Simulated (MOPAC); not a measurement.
# C3H5NO (SMILES C=CC(N)=O): PM6

What is the adiabatic ionisation energy of C3H5NO at PM6? 

The results are computed with MOPAC 23.2.5.

4 further runs of the same task are left out: 4 set aside as unsound or not needed.

**What was measured.**

CRC Handbook of Chemistry and Physics quotes, for the gas at 298.15 K: heat of formation -31.1 kcal/mol.

How close the calculation comes is told below.

### 1 The molecule

The species is C3H5NO (10 atoms), meant as a singlet with charge 0. As SMILES, `C=CC(N)=O`. All atoms were displaced at random from a relaxed shape. The run starts from this shape.

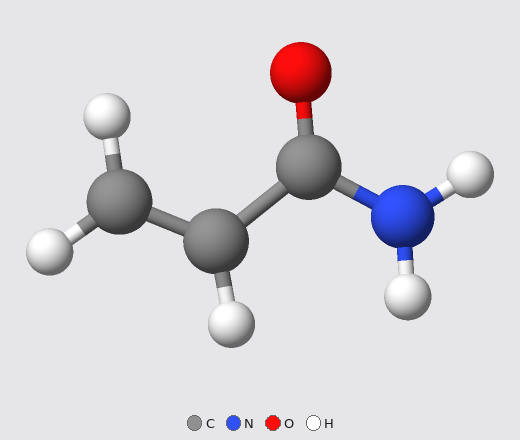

Viewed from a chosen angle; carbon grey, nitrogen blue, oxygen red, hydrogen white.

### 2 A structure relaxation at PM6

The input, mol.mop:

```
GRADIENTS EF PRECISE CYCLES=300 DISP GNORM=0.01 PM6 AUX(PRECISION=6) THREADS=1
PM6 optimise

C     -0.557475    -0.286286     1.691281
C      0.235528     0.043531     0.682143
C     -0.289250    -0.063896    -0.734201
N      0.608029     0.322985    -1.666897
O     -1.401336    -0.424497    -1.013791
H     -0.223440    -0.248027     2.732466
H     -1.573881    -0.644269     1.500338
H      1.243510     0.386925     0.827942
H      0.361903     0.284120    -2.654185
H      1.541444     0.636779    -1.410071
```

Run with:

```sh
$ mopac mol.mop
```

mol.out, cut to the lines that bear on the results:

```text
MOPAC v23.2.5
PM6 CALCULATION RESULTS
[...]
 *  GNORM      - EXIT WHEN GRADIENT NORM DROPS BELOW 0.010
[...]
           Empirical Formula: C3 H5 N O  =    10 atoms
      MOLECULAR POINT GROUP   :   Cs
[...]
 CYCLE:     1 TIME:   0.000 TIME LEFT:  2.00D  GRAD.:    98.516 HEAT: -25.39329
[...]
 CYCLE:    34 TIME:   0.000 TIME LEFT:  2.00D  GRAD.:     0.009 HEAT: -28.10455
[...]
     SCF FIELD WAS ACHIEVED
[...]
                              SUM =        -28.10455 KCAL/MOL = FINAL HEAT OF FORMATION
          TOTAL ENERGY            =       -906.14805 EV
          ELECTRONIC ENERGY       =      -2962.88199 EV
          CORE-CORE REPULSION     =       2056.73395 EV
          COSMO AREA              =        110.45 SQUARE ANGSTROMS
          COSMO VOLUME            =         94.44 CUBIC ANGSTROMS
          GRADIENT NORM           =          0.00878          =       0.00278 PER ATOM
          IONIZATION POTENTIAL    =         10.447560 EV
          HOMO LUMO ENERGIES (EV) =        -10.448 -0.081
          NO. OF FILLED LEVELS    =         14
          MOLECULAR WEIGHT        =         71.0786         POINT GROUP:  Cs
[...]
                             CARTESIAN COORDINATES
   1    C       -0.567025856    -0.299336195     1.714028472
   2    C        0.221924260     0.040040907     0.695566750
   3    C       -0.277877927    -0.051180374    -0.705595792
   4    N        0.625647841     0.326049528    -1.702998614
   5    O       -1.394875922    -0.423991467    -1.029073540
   6    H       -0.256706546    -0.252786348     2.750109695
   7    H       -1.588183985    -0.650188376     1.571567212
   8    H        1.242764921     0.390823146     0.838357441
   9    H        0.343034408     0.284848257    -2.669947697
  10    H        1.557882541     0.642596086    -1.521739462
           Empirical Formula: C3 H5 N O  =    10 atoms
[...]
              NET ATOMIC CHARGES AND DIPOLE CONTRIBUTIONS
  ATOM NO.   TYPE          CHARGE      No. of ELECS.   s-Pop       p-Pop
    1          C          -0.174324        4.1743     1.12791     3.04641
    2          C          -0.316816        4.3168     1.12428     3.19254
    3          C           0.616409        3.3836     1.06531     2.31828
    4          N          -0.603884        5.6039     1.48210     4.12178
    5          O          -0.542135        6.5421     1.85626     4.68587
    6          H           0.146500        0.8535     0.85350
    7          H           0.168285        0.8317     0.83172
    8          H           0.167140        0.8329     0.83286
    9          H           0.275411        0.7246     0.72459
   10          H           0.263413        0.7366     0.73659
 DIPOLE           X         Y         Z       TOTAL
 POINT-CHG.     3.090     0.997     1.458     3.559
 HYBRID         0.232     0.104    -0.378     0.455
 SUM            3.322     1.101     1.080     3.663
[...]
 * JOB ENDED NORMALLY *
[...]
```

Run time: 0.14 s. Hardware: 1 thread of Arm Neoverse N1, shared host.

Steps, from the record of the run:

| step | energy from the first frame kept (eV) | largest force (eV/Å) |
| --- | --- | --- |
| 0 | 0.0000 | 2.5798 |
| 2 | -0.0742 | 2.6539 |
| 4 | -0.0938 | 0.8999 |
| 6 | -0.1077 | 0.4993 |
| 8 | -0.1132 | 0.3021 |
| 10 | -0.1157 | 0.1472 |
| 12 | -0.1168 | 0.0593 |
| 14 | -0.1173 | 0.0476 |
| 16 | -0.1174 | 0.0167 |
| 18 | -0.1175 | 0.0199 |
| 20 | -0.1175 | 0.0096 |
| 22 | -0.1176 | 0.0069 |
| 24 | -0.1176 | 0.0034 |
| 26 | -0.1176 | 0.0015 |
| 28 | -0.1176 | 0.0004 |
| 30 | -0.1176 | 0.0004 |
| 32 | -0.1176 | 0.0005 |
| 33 | -0.1176 | 0.0002 |

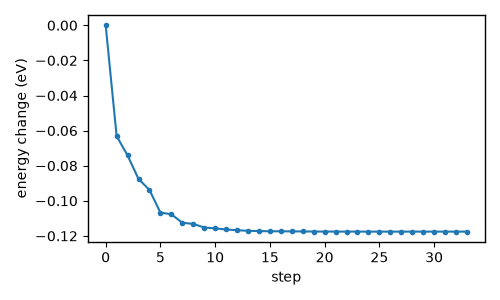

Energy along the run.

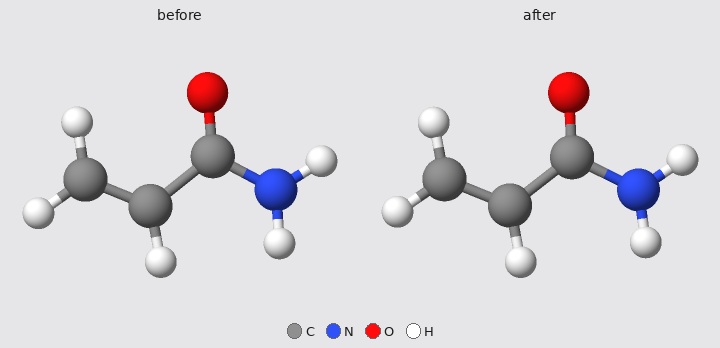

Before and after, at one scale.

After the run. Bond lengths: C1–C2 1.332 Å, C2–C3 1.490 Å, C3–N4 1.398 Å, C3–O5 1.221 Å, C1–H6 1.083 Å, C1–H7 1.089 Å, C2–H8 1.089 Å, N4–H9 1.008 Å, N4–H10 1.001 Å. Some angles: C1–C2–C3 120.3°, C2–C3–N4 115.9°, C2–C3–O5 125.1°, N4–C3–O5 119.0°, C1–C2–H8 122.5°, C3–C2–H8 117.2°, C2–C1–H6 123.4°, C2–C1–H7 122.5°, C3–N4–H9 119.5°, C3–N4–H10 123.9°.

### 3 The doublet cation: a structure relaxation at PM6

The input, input.mop:

```
PM6 DISP GNORM=0.05 UHF CHARGE=1 CYCLES=300 AUX(PRECISION=6) THREADS=1
optimise of C3H5NO

C     -0.567026 1    -0.299336 1     1.714028 1
C      0.221924 1     0.040041 1     0.695567 1
C     -0.277878 1    -0.051180 1    -0.705596 1
N      0.625648 1     0.326050 1    -1.702999 1
O     -1.394876 1    -0.423991 1    -1.029074 1
H     -0.256707 1    -0.252786 1     2.750110 1
H     -1.588184 1    -0.650188 1     1.571567 1
H      1.242765 1     0.390823 1     0.838357 1
H      0.343034 1     0.284848 1    -2.669948 1
H      1.557883 1     0.642596 1    -1.521739 1
```

Run with:

```sh
$ mopac input.mop
```

input.out, cut to the lines that bear on the results:

```text
MOPAC v23.2.5
PM6 CALCULATION RESULTS
[...]
 *  GNORM      - EXIT WHEN GRADIENT NORM DROPS BELOW 0.050
[...]
           Empirical Formula: C3 H5 N O  =    10 atoms
      MOLECULAR POINT GROUP   :   Cs
[...]
 CYCLE:     1 TIME:   0.008 TIME LEFT:  2.00D  GRAD.:   119.850 HEAT:  196.5223
[...]
 CYCLE:    27 TIME:   0.000 TIME LEFT:  2.00D  GRAD.:     0.048 HEAT:  189.0381
[...]
     SCF FIELD WAS ACHIEVED
[...]
                              SUM =        189.03810 KCAL/MOL = FINAL HEAT OF FORMATION
          TOTAL ENERGY            =       -896.73185 EV
          ELECTRONIC ENERGY       =      -2925.02666 EV
          CORE-CORE REPULSION     =       2028.29481 EV
          COSMO AREA              =        111.59 SQUARE ANGSTROMS
          COSMO VOLUME            =         95.59 CUBIC ANGSTROMS
          GRADIENT NORM           =          0.04848          =       0.01533 PER ATOM
          IONIZATION POTENTIAL    =         16.213596 EV
          ALPHA SOMO LUMO (EV)    =        -16.300 -5.875
          BETA  SOMO LUMO (EV)    =        -16.214 -8.194
          NO. OF ALPHA ELECTRONS  =         14
          NO. OF BETA  ELECTRONS  =         13
          MOLECULAR WEIGHT        =         71.0786         POINT GROUP:  Cs
[...]
              NET ATOMIC CHARGES AND DIPOLE CONTRIBUTIONS
  ATOM NO.   TYPE          CHARGE      No. of ELECS.   s-Pop       p-Pop
    1          C           0.009118        3.9909     1.14832     2.84256
    2          C          -0.405351        4.4054     1.11075     3.29460
    3          C           0.554194        3.4458     1.12298     2.32282
    4          N          -0.083614        5.0836     1.55619     3.52742
    5          O          -0.229534        6.2295     1.85448     4.37505
    6          H           0.187416        0.8126     0.81258
    7          H           0.177782        0.8222     0.82222
    8          H           0.217685        0.7823     0.78232
    9          H           0.290612        0.7094     0.70939
   10          H           0.281693        0.7183     0.71831
 DIPOLE           X         Y         Z       TOTAL
 POINT-CHG.     3.753     1.391    -0.809     4.083
 HYBRID         0.241     0.139    -0.861     0.904
 SUM            3.994     1.529    -1.670     4.591
[...]
                    (S**2)  =    0.774850
[...]
 * JOB ENDED NORMALLY *
[...]
```

Run time: 0.12 s. Hardware: 1 thread of Arm Neoverse N1, shared host.

The path in brief:

| step | energy from the first frame kept (eV) | largest force (eV/Å) |
| --- | --- | --- |
| 0 | 0.0000 | 4.3150 |
| 2 | -0.2523 | 2.1754 |
| 4 | -0.2934 | 0.8863 |
| 6 | -0.3089 | 0.1985 |
| 8 | -0.3151 | 0.4421 |
| 10 | -0.3186 | 0.1569 |
| 12 | -0.3211 | 0.0963 |
| 14 | -0.3231 | 0.0615 |
| 16 | -0.3237 | 0.0510 |
| 18 | -0.3244 | 0.0280 |
| 20 | -0.3245 | 0.0076 |
| 22 | -0.3245 | 0.0023 |
| 24 | -0.3245 | 0.0015 |
| 26 | -0.3245 | 0.0011 |

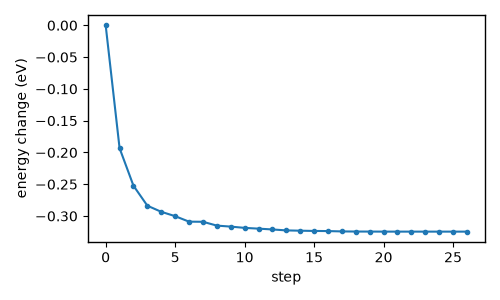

Energy along the run.

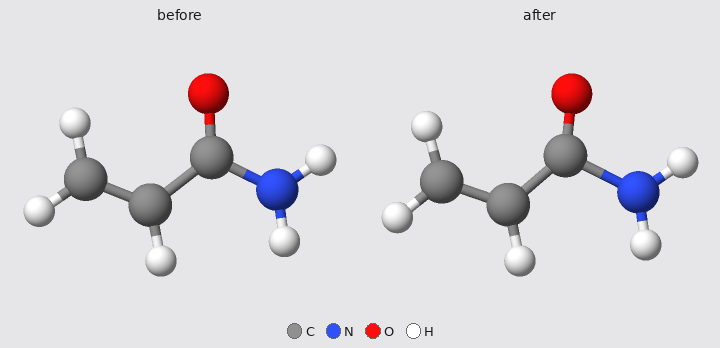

Before and after, at one scale.

After the run. Bond lengths: C1–C2 1.344 Å, C2–C3 1.447 Å, C3–N4 1.561 Å, C3–O5 1.188 Å, C1–H6 1.095 Å, C1–H7 1.093 Å, C2–H8 1.098 Å, N4–H9 1.023 Å, N4–H10 1.016 Å. Some angles: C1–C2–C3 120.3°, C2–C3–N4 112.6°, C2–C3–O5 136.7°, N4–C3–O5 110.7°, C1–C2–H8 120.7°, C3–C2–H8 119.0°, C2–C1–H6 122.1°, C2–C1–H7 124.2°, C3–N4–H9 119.4°, C3–N4–H10 124.6°.

### 4 Results

At PM6:

| quantity | value |
| --- | --- |
| run 1, PM6: total energy at the end | -33.30033 Eh |
| run 1, PM6: dipole moment | 3.66 D |
| run 1, PM6: HOMO energy | -10.45 eV |
| run 1, PM6: LUMO energy | -0.08 eV |
| run 1, PM6: HOMO–LUMO gap | 10.37 eV |
| run 1, PM6: heat of formation | -28.1 kcal/mol |
| doublet cation: total energy at the end | -32.95429 Eh |
| doublet cation: HOMO energy (over α and β) | -16.21 eV |
| doublet cation: LUMO energy (over α and β) | -8.19 eV |
| doublet cation: heat of formation | 189.0 kcal/mol |
| doublet cation: ⟨S²⟩ | 0.775 |
| adiabatic ionisation energy (to the doublet cation, no zero-point term) | 9.416 eV |

In words: The adiabatic ionisation energy (to the doublet cation, no zero-point term) is 9.42 eV (909 kJ/mol). The optimisation (run 1, PM6) took 33 steps and changed the energy by -0.118 eV. The measured heat of formation at 298 K is -31.1 kcal/mol (CRC Handbook of Chemistry and Physics); the method is off by +3.0 kcal/mol. The optimisation (doublet cation) took 26 steps and changed the energy by -0.325 eV.
